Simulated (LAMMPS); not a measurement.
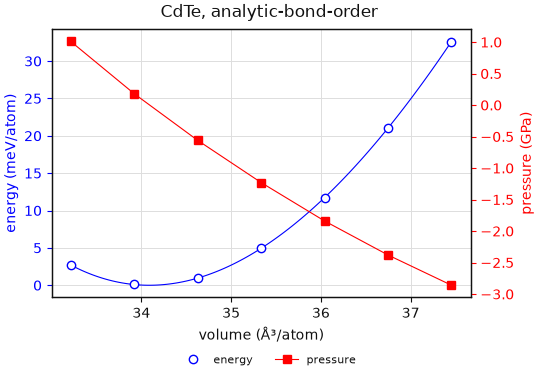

The plot gives the computed energy and pressure against volume for CdTe, space group P6_3mc (No. 186).

Cell as given: a = 4.633 Å, b = 4.633 Å, c = 7.602 Å, α = 90.00°, β = 90.00°, γ = 120.00°; 4 atoms.

How it was computed, with LAMMPS 22 Jul 2025 update 4: interatomic potential or force field; energies at scaled volumes of the given cell, shape and fractions fixed unless a setting frees them, counted from the fit's minimum, third-order Birch-Murnaghan fit.

```json
{"setting": "method", "value": "analytic-bond-order"}
{"setting": "potentials", "value": "CdTeZn.bop.table"}
```

**What equilibrium volume and bulk modulus follow from the curve?**

A third-order Birch–Murnaghan fit gives V0 = 34.09 Å³/atom, B0 = 37 GPa and B′ = 4.2.

**What does the pressure do across the range?**

It falls from 1.01 GPa at volume 33.21 Å³/atom to −2.86 GPa at 37.45 Å³/atom, and changes sign near 34.09 Å³/atom.

Note: shape and atomic fractions are frozen while scaling, which makes layered, chain and framework solids too stiff.

Time and hardware: the LAMMPS run behind this needed 0.12 s of wall time on one thread of Arm Neoverse V1. Command: `lmp -in in.lammps -log none -nocite`. The host was shared, so the time is rough.
